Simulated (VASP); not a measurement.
# Bands of MgF₂ along high-symmetry lines, by element

Sellaite (MgF₂) in the tetragonal space group P4₂/mnm, with a = 4.498 Å and c = 2.968 Å. Calculated in VASP with the LDA functional (5 × 5 × 8 k-points). The size of the dots shows how much of each state lies on each element, as shares of the weight projected on atoms.

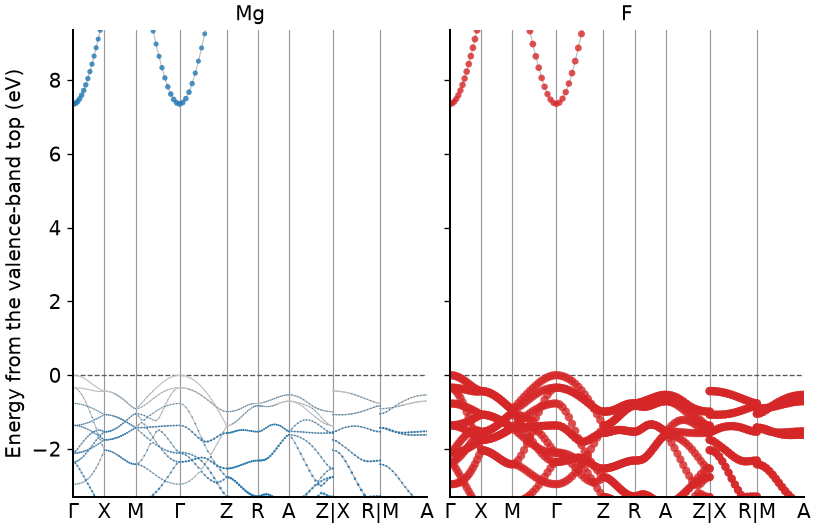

At the valence-band top, at Γ, nearly all of the weight lies on F. At the conduction-band bottom, at Γ, 54 % of the weight lies on F and 46 % on Mg. Both band edges lie at Γ on this path. The gap is 7.35 eV and direct on this path, to within 0.01 eV. Gaps from LDA tend to fall short of measured ones, often by a third or more.

The run (VASP, SCF and bands, LDA, MgF2, 6 atoms, k-mesh 5×5×8, cutoff 520 eV) took 17 s on 4 MPI ranks of AMD EPYC 9R45 (Zen 5), shared host.
